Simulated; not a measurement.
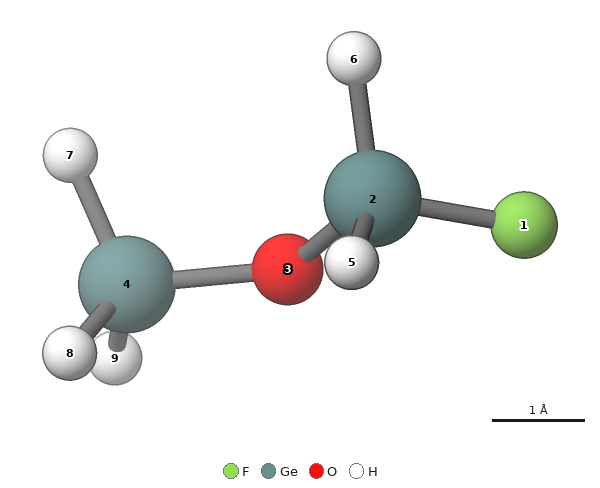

Fig. 1: The structure as given in the input (ball-and-stick view, seen at a tilt; atoms are numbered from 1 in the order of the input). Sticks mark near contacts.

# Molecular dynamics, with input and output: Ge2H5OF (part 1 of 2)

System: Ge2H5OF, SMILES [F][GeH2][O][GeH3].
Method: RKS r2SCAN-rvv10/6-31G*.

The geometry comes from this level: PBE0-D4/def2-TZVP. Figures and captions count atoms from 1; the log counts them from 0 in places.

Output
```
Functional definition: r2SCAN+rVV10
  name "r2SCAN+rVV10"
  cite "Furness, Kaplan, Ning, Perdew & Sun, J. Phys. Chem. Lett. 11, 8208 (2020) doi:10.1021/acs.jpclett.0c02405"
  cite "Furness, Kaplan, Ning, Perdew & Sun, J. Phys. Chem. Lett. 11, 9248 (2020) doi:10.1021/acs.jpclett.0c03077"
  cite "Vydrov & Van Voorhis, J. Chem. Phys. 133, 244103 (2010) doi:10.1063/1.3521275"
  cite "Sabatini, Gorni & de Gironcoli, Phys. Rev. B 87, 041108(R) (2013) doi:10.1103/PhysRevB.87.041108"
  cite "Ning et al., Phys. Rev. B 106, 075422 (2022) doi:10.1103/PhysRevB.106.075422"
  parent "r2scan"
  parameter k0 = 0.174
  parameter k1 = 0.065
  parameter a1 = 4.9479
  exchange = r2scan_x(k0 = k0, k1 = k1, a1 = a1)
  correlation = r2scan_c + rvv10(11.95, 0.0093)
1213 factors; their error is unknown
mean field evaluation 1: about -117854.6762 eV, gradient 6.4e1 eV
mean field evaluation 2: about -117815.8659 eV, gradient 1.5e2 eV
mean field evaluation 4: about -117860.9291 eV, gradient 1.3e1 eV
mean field evaluation 8: about -117861.1944 eV, gradient 1.2e-1 eV
mean field evaluation 16: about -117861.1618 eV, gradient 3.6e-5 eV
mean field -117861.16176873 eV, -4331.3178058360 hartree, gradient 5.2e-6 eV, S^2 0.000000; 0 other end points of the search recorded, 0 dependent functions left out
the calculation of the forces begins
reference -117861.16178429 eV, -4331.3178064079 hartree; 43, 43 occupied and 67, 67 virtual orbitals, 1213 factors
md step     0: t =     0.00 fs  T =   888.9 K  F+E_penalty+E_count = -117861.16176873 eV  E_kin = 1.034080 eV  (27 SCF iters)
these checks for a lower state are left out or cut short: starts, cluster_reference, orbital_swaps, neighbouring_geometries, increment
1213 factors; their error is unknown
mean field -117861.02897655 eV, -4331.3129258134 hartree, gradient 9.7e-6 eV, S^2 0.000000; 0 other end points of the search recorded, 0 dependent functions left out
the calculation of the forces begins
reference -117861.02899228 eV, -4331.3129263916 hartree; 43, 43 occupied and 67, 67 virtual orbitals, 1213 factors
md step     1: t =     2.00 fs  T =   731.5 K  F+E_penalty+E_count = -117861.02897655 eV  E_kin = 0.851018 eV  (29 SCF iters)
[... from here on the SCF iterations and repeated set-up lines of each step are left out, up to the last step ...]
md step     2: t =     4.00 fs  T =   626.1 K  F+E_penalty+E_count = -117860.87455546 eV  E_kin = 0.728376 eV  (27 SCF iters)
md step     3: t =     6.00 fs  T =   533.7 K  F+E_penalty+E_count = -117860.80043537 eV  E_kin = 0.620864 eV  (25 SCF iters)
md step     4: t =     8.00 fs  T =   502.9 K  F+E_penalty+E_count = -117860.66065207 eV  E_kin = 0.585070 eV  (27 SCF iters)
md step     5: t =    10.00 fs  T =   495.8 K  F+E_penalty+E_count = -117860.53193713 eV  E_kin = 0.576817 eV  (27 SCF iters)
md step     6: t =    12.00 fs  T =   530.3 K  F+E_penalty+E_count = -117860.54713656 eV  E_kin = 0.616942 eV  (27 SCF iters)
md step     7: t =    14.00 fs  T =   626.7 K  F+E_penalty+E_count = -117860.69210853 eV  E_kin = 0.729059 eV  (27 SCF iters)
md step     8: t =    16.00 fs  T =   829.4 K  F+E_penalty+E_count = -117860.81623850 eV  E_kin = 0.964819 eV  (27 SCF iters)
md step     9: t =    18.00 fs  T =   741.2 K  F+E_penalty+E_count = -117860.71902665 eV  E_kin = 0.862258 eV  (27 SCF iters)
md step    10: t =    20.00 fs  T =   704.7 K  F+E_penalty+E_count = -117860.72995864 eV  E_kin = 0.819821 eV  (26 SCF iters)
md step    11: t =    22.00 fs  T =   775.9 K  F+E_penalty+E_count = -117860.90817136 eV  E_kin = 0.902658 eV  (30 SCF iters)
md step    12: t =    24.00 fs  T =   776.2 K  F+E_penalty+E_count = -117860.87415378 eV  E_kin = 0.903015 eV  (29 SCF iters)
md step    13: t =    26.00 fs  T =   624.1 K  F+E_penalty+E_count = -117860.76970716 eV  E_kin = 0.726048 eV  (27 SCF iters)
md step    14: t =    28.00 fs  T =   537.0 K  F+E_penalty+E_count = -117860.75144151 eV  E_kin = 0.624674 eV  (27 SCF iters)
md step    15: t =    30.00 fs  T =   572.2 K  F+E_penalty+E_count = -117860.80903376 eV  E_kin = 0.665674 eV  (27 SCF iters)
md step    16: t =    32.00 fs  T =   626.0 K  F+E_penalty+E_count = -117860.83047613 eV  E_kin = 0.728226 eV  (26 SCF iters)
md step    17: t =    34.00 fs  T =   454.1 K  F+E_penalty+E_count = -117860.64619917 eV  E_kin = 0.528276 eV  (26 SCF iters)
md step    18: t =    36.00 fs  T =   497.7 K  F+E_penalty+E_count = -117860.66370928 eV  E_kin = 0.579015 eV  (29 SCF iters)
md step    19: t =    38.00 fs  T =   609.0 K  F+E_penalty+E_count = -117860.80761254 eV  E_kin = 0.708419 eV  (29 SCF iters)
md step    20: t =    40.00 fs  T =   678.8 K  F+E_penalty+E_count = -117860.71228086 eV  E_kin = 0.789707 eV  (29 SCF iters)
md step    21: t =    42.00 fs  T =   599.3 K  F+E_penalty+E_count = -117860.59240077 eV  E_kin = 0.697166 eV  (26 SCF iters)
md step    22: t =    44.00 fs  T =   669.6 K  F+E_penalty+E_count = -117860.66115550 eV  E_kin = 0.778951 eV  (27 SCF iters)
md step    23: t =    46.00 fs  T =   807.9 K  F+E_penalty+E_count = -117860.79407243 eV  E_kin = 0.939815 eV  (27 SCF iters)
md step    24: t =    48.00 fs  T =   832.7 K  F+E_penalty+E_count = -117860.78931105 eV  E_kin = 0.968657 eV  (30 SCF iters)
md step    25: t =    50.00 fs  T =   786.3 K  F+E_penalty+E_count = -117860.62552526 eV  E_kin = 0.914743 eV  (30 SCF iters)
md step    26: t =    52.00 fs  T =   858.1 K  F+E_penalty+E_count = -117860.76196743 eV  E_kin = 0.998228 eV  (30 SCF iters)
md step    27: t =    54.00 fs  T =  1020.2 K  F+E_penalty+E_count = -117860.91225817 eV  E_kin = 1.186889 eV  (30 SCF iters)
md step    28: t =    56.00 fs  T =   962.8 K  F+E_penalty+E_count = -117860.73150391 eV  E_kin = 1.120038 eV  (30 SCF iters)
md step    29: t =    58.00 fs  T =   887.3 K  F+E_penalty+E_count = -117860.53867383 eV  E_kin = 1.032175 eV  (29 SCF iters)
these checks for a lower state are left out or cut short: starts, cluster_reference, orbital_swaps, neighbouring_geometries, increment
1213 factors; their error is unknown
mean field -117860.49464831 eV, -4331.2932896128 hartree, gradient 1.0e-5 eV, S^2 0.000000; 0 other end points of the search recorded, 0 dependent functions left out
the calculation of the forces begins
reference -117860.49466355 eV, -4331.2932901728 hartree; 43, 43 occupied and 67, 67 virtual orbitals, 1213 factors
1213 factors; their error is unknown
mean field evaluation 224: about -117860.5280 eV, gradient 4.2e-2 eV
mean field -117860.49464831 eV, -4331.2932896128 hartree, gradient 9.9e-6 eV, S^2 0.000000; 1 other end points of the search recorded, 0 dependent functions left out
the calculation of the forces begins
reference -117860.49466355 eV, -4331.2932901728 hartree; 43, 43 occupied and 67, 67 virtual orbitals, 1213 factors
md step    30: t =    60.00 fs  T =   946.6 K  F+E_penalty+E_count = -117860.49464831 eV  E_kin = 1.101250 eV  (28 SCF iters)
```

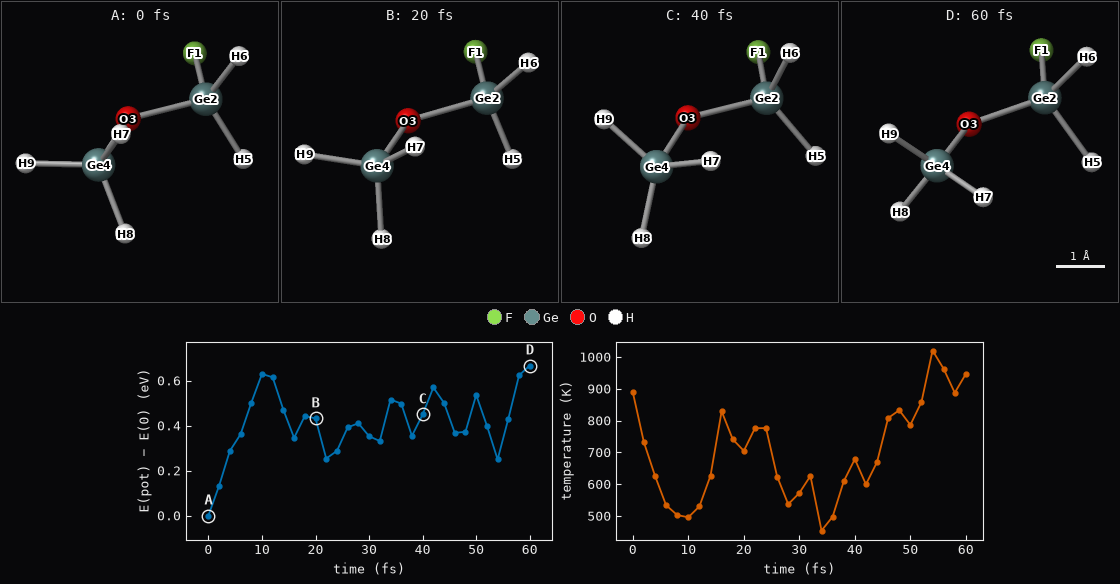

Fig. 2: Frames of the molecular dynamics (ball-and-stick, seen at a tilt) above the curves, on which the letters mark them. The trajectory kept here has 31 frames over 60 fs. The temperature starts at 889 K, ranges from 454 to 1020 K and averages 738 K over the second half. The potential energy ends 0.667 eV above its first value. After an unweighted best fit of the last frame on the first, the root-mean-square displacement is 0.67 Å.

```
Total energy: -117860.49466355 eV, -4331.2932901728 hartree
Atom 0 at    -2.384306     1.668715     0.668763 Å, force     0.391761    -0.529635    -0.201443 eV/Å
Atom 1 at    -0.707381     1.273250     0.383748 Å, force     1.446919     2.325498    -0.491878 eV/Å
Atom 2 at    -0.472244    -0.402078    -0.094727 Å, force    -0.279030     0.119784     0.831158 eV/Å
Atom 3 at     0.925613    -1.495391    -0.365136 Å, force     0.118446    -0.621813    -0.370863 eV/Å
Atom 4 at    -0.151108     2.297219    -0.860318 Å, force    -0.794994    -1.223761     1.161789 eV/Å
Atom 5 at     0.068726     1.783718     1.705240 Å, force    -0.512340    -0.679154    -0.596031 eV/Å
Atom 6 at     2.341375    -0.903378    -0.417852 Å, force    -0.081316     0.573546    -0.073061 eV/Å
Atom 7 at     0.377272    -1.969758    -1.689775 Å, force     0.285784    -0.345646    -0.577477 eV/Å
Atom 8 at     1.176827    -2.752824     0.522870 Å, force    -0.575230     0.381182     0.317804 eV/Å
Dipole moment:     0.561698    -0.168369     0.014091 e Å
```

Trajectory as extended XYZ (Å, eV, eV/Å), 31 frames, from step=0 to step=30
```
9
Properties=species:S:1:pos:R:3:forces:R:3 step=0 time_fs=0.0 energy=-117861.16177 temperature=888.9
F    -2.3877    1.7571    0.0719   -0.0701  -0.0027  -0.0080
Ge   -0.7004    1.3896    0.1832    0.0009   0.2301   0.0413
O    -0.6151   -0.3306   -0.1209   -0.3735  -0.2394  -0.0793
Ge    0.7496   -1.4647   -0.1951    0.1875   0.0190   0.0216
H     0.0007    2.1848   -0.9272    0.0855   0.0615  -0.0782
H    -0.2686    1.7210    1.6186    0.0650   0.0275   0.1101
H     1.4673   -1.4672    1.1671    0.0546  -0.0328   0.0504
H     1.7148   -1.0082   -1.3045    0.0641  -0.0144  -0.0474
H     0.1277   -2.8281   -0.5105   -0.0140  -0.0488  -0.0105
9
Properties=species:S:1:pos:R:3:forces:R:3 step=1 time_fs=2.0 energy=-117861.02898 temperature=731.5
F    -2.3977    1.7627    0.0852    0.1463  -0.1170  -0.0098
Ge   -0.7007    1.3935    0.1922   -1.0039  -1.1632   1.0973
O    -0.5936   -0.3522   -0.1338   -1.1545   0.9154   0.3440
Ge    0.7485   -1.4657   -0.2016    0.8061  -0.2758  -0.5616
H    -0.0651    2.1041   -0.9046    0.8688   0.9363  -1.2350
H    -0.3167    1.7529    1.6408    0.1389  -0.0668  -0.0392
H     1.5550   -1.4124    1.0979    0.0673  -0.1157   0.2671
H     1.6576   -0.9367   -1.3492    0.0044  -0.2737   0.0662
H     0.1389   -2.8545   -0.5015    0.1266   0.1606   0.0709
9
Properties=species:S:1:pos:R:3:forces:R:3 step=2 time_fs=4.0 energy=-117860.87456 temperature=626.1
F    -2.4104    1.7674    0.0996    0.4303  -0.2196  -0.0312
Ge   -0.7017    1.3965    0.2032   -1.4320  -1.6491   1.2132
O    -0.5788   -0.3714   -0.1443   -1.8470   1.8509   0.7290
Ge    0.7477   -1.4680   -0.2083    1.5471  -0.4526  -0.7274
H    -0.0889    2.0594   -0.9239    0.9830   1.0588  -1.3634
H    -0.3691    1.7880    1.6660    0.2245  -0.1621  -0.2222
H     1.6352   -1.3641    1.0557   -0.1240  -0.1986   0.0907
H     1.5995   -0.8718   -1.3912   -0.0170  -0.5333   0.1963
H     0.1455   -2.8767   -0.4862    0.2351   0.3056   0.1150
9
Properties=species:S:1:pos:R:3:forces:R:3 step=3 time_fs=6.0 energy=-117860.80043 temperature=533.7
F    -2.4225    1.7700    0.1151    0.6571  -0.2956  -0.0523
Ge   -0.7046    1.3970    0.2151   -1.0916  -1.2362  -0.0192
O    -0.5695   -0.3853   -0.1511   -2.3416   2.4407   1.0289
Ge    0.7477   -1.4718   -0.2156    2.2815  -0.2452  -0.7017
H    -0.0826    2.0481   -1.0011    0.3731   0.4268  -0.1344
H    -0.4134    1.8184    1.6870    0.3135  -0.2258  -0.3639
H     1.7012   -1.3193    1.0268   -0.3657  -0.2820  -0.1728
H     1.5441   -0.8317   -1.4335    0.0020  -0.7206   0.3142
H     0.1677   -2.8816   -0.4683    0.1717   0.1380   0.1013
9
Properties=species:S:1:pos:R:3:forces:R:3 step=4 time_fs=8.0 energy=-117860.66065 temperature=502.9
F    -2.4336    1.7708    0.1329    0.8530  -0.3422  -0.0486
Ge   -0.7084    1.3961    0.2257   -0.6669  -0.7898  -1.2613
O    -0.5648   -0.3916   -0.1548   -2.5452   2.6005   1.2151
Ge    0.7495   -1.4771   -0.2236    2.6575   0.1691  -0.6167
H    -0.0637    2.0402   -1.1030   -0.2205  -0.1041   1.1094
H    -0.4235    1.8410    1.7012    0.3328  -0.2648  -0.4881
H     1.7426   -1.2773    0.9992   -0.4904  -0.3456  -0.2987
H     1.4953   -0.8241   -1.4668    0.0829  -0.7718   0.3121
H     0.2148   -2.8872   -0.4510   -0.0031  -0.1512   0.0768
9
Properties=species:S:1:pos:R:3:forces:R:3 step=5 time_fs=10.0 energy=-117860.53194 temperature=495.8
F    -2.4455    1.7682    0.1523    1.0582  -0.3681  -0.0233
Ge   -0.7121    1.3949    0.2355   -0.4579  -0.5695  -1.9852
O    -0.5644   -0.3901   -0.1551   -2.4366   2.3854   1.3024
Ge    0.7530   -1.4836   -0.2314    2.4393   0.4379  -0.4955
H    -0.0435    2.0231   -1.1796   -0.5474  -0.2911   1.7619
H    -0.3999    1.8650    1.7016    0.2834  -0.2887  -0.5225
H     1.7612   -1.2430    0.9649   -0.4420  -0.3625  -0.2366
H     1.4463   -0.8532   -1.4899    0.2523  -0.6557   0.1068
H     0.2690   -2.9053   -0.4325   -0.1494  -0.2878   0.0921
9
Properties=species:S:1:pos:R:3:forces:R:3 step=6 time_fs=12.0 energy=-117860.54714 temperature=530.3
F    -2.4580    1.7654    0.1736    1.2866  -0.3921   0.0216
Ge   -0.7148    1.3937    0.2447   -0.4995  -0.4845  -2.1638
O    -0.5677   -0.3836   -0.1534   -2.1052   1.9525   1.3180
Ge    0.7574   -1.4899   -0.2387    1.7798   0.4278  -0.5134
H    -0.0428    1.9945   -1.1912   -0.6142  -0.2226   1.8214
H    -0.3512    1.8902    1.6901    0.1850  -0.3140  -0.4970
H     1.7613   -1.2260    0.9283   -0.2246  -0.2951  -0.0442
H     1.3931   -0.9103   -1.5264    0.4042  -0.4907  -0.0821
H     0.3116   -2.9341   -0.4054   -0.2122  -0.1812   0.1396
9
Properties=species:S:1:pos:R:3:forces:R:3 step=7 time_fs=14.0 energy=-117860.69211 temperature=626.7
F    -2.4689    1.7610    0.1979    1.4676  -0.3956   0.0655
Ge   -0.7169    1.3929    0.2519   -0.7250  -0.5650  -1.8792
O    -0.5750   -0.3754   -0.1501   -1.6350   1.4161   1.2507
Ge    0.7626   -1.4943   -0.2447    0.9025   0.1734  -0.7629
H    -0.0634    1.9582   -1.1394   -0.4569   0.0423   1.3481
H    -0.2874    1.9042    1.6657    0.0789  -0.3038  -0.3657
H     1.7452   -1.2186    0.9033    0.0934  -0.1753   0.1761
H     1.3443   -0.9879   -1.5840    0.4352  -0.3802  -0.0276
H     0.3288   -2.9707   -0.3678   -0.1608   0.1880   0.1950
9
Properties=species:S:1:pos:R:3:forces:R:3 step=8 time_fs=16.0 energy=-117860.81624 temperature=829.4
F    -2.4731    1.7536    0.2235    1.4870  -0.3608   0.0985
Ge   -0.7197    1.3914    0.2587   -1.1773  -0.9190  -0.8544
O    -0.5857   -0.3659   -0.1421   -1.0505   0.7395   1.0817
Ge    0.7689   -1.4973   -0.2499    0.1035  -0.1062  -1.0090
H    -0.0941    1.9210   -1.0320    0.0581   0.6128   0.0245
H    -0.2166    1.9067    1.6275   -0.0018  -0.2482  -0.0668
H     1.7363   -1.2131    0.8902    0.3071  -0.0634   0.2627
H     1.3147   -1.0865   -1.6509    0.3326  -0.2921   0.2523
H     0.3286   -3.0086   -0.3138   -0.0588   0.6372   0.2105
9
Properties=species:S:1:pos:R:3:forces:R:3 step=9 time_fs=18.0 energy=-117860.71903 temperature=741.2
F    -2.4708    1.7447    0.2452    1.3993  -0.3056   0.1315
Ge   -0.7214    1.3891    0.2656   -1.9427  -1.6212   0.6715
O    -0.5965   -0.3585   -0.1292   -0.4991   0.0902   0.8443
Ge    0.7765   -1.5000   -0.2564   -0.3415  -0.1117  -1.1074
H    -0.1166    1.9025   -0.9175    0.9168   1.4423  -1.9795
H    -0.1467    1.8951    1.5783   -0.0008  -0.1232   0.4505
H     1.7472   -1.2024    0.8755    0.3699   0.0227   0.2053
H     1.3052   -1.2039   -1.7157    0.1592  -0.1573   0.6072
H     0.3365   -3.0231   -0.2445   -0.0612   0.7637   0.1766
9
Properties=species:S:1:pos:R:3:forces:R:3 step=10 time_fs=20.0 energy=-117860.72996 temperature=704.7
F    -2.4656    1.7334    0.2658    1.2788  -0.2452   0.1598
Ge   -0.7219    1.3867    0.2717   -1.8026  -1.6209   0.7425
O    -0.6051   -0.3534   -0.1163   -0.0660  -0.3600   0.5997
Ge    0.7853   -1.5032   -0.2637   -0.4524   0.2784  -1.0400
H    -0.1117    1.9338   -0.8846    0.9437   1.5088  -2.2024
H    -0.0823    1.8779    1.5509   -0.0452  -0.0718   0.6649
H     1.7761   -1.1812    0.8491    0.3451   0.0830   0.0992
H     1.3033   -1.3328   -1.7606    0.0251   0.0525   0.7966
H     0.3562   -2.9974   -0.1725   -0.2265   0.3753   0.1796
```

Timing: the run behind this (9 atoms in its input) took 70 s of wall time on 4 threads of Intel Xeon Platinum 8375C. Launch command: `dft run in.yaml --threads 4 --pin off --events-out ev --progress --plain --max-ram 10444MiB`. The host was shared, so the time is rough. The program was a development build.
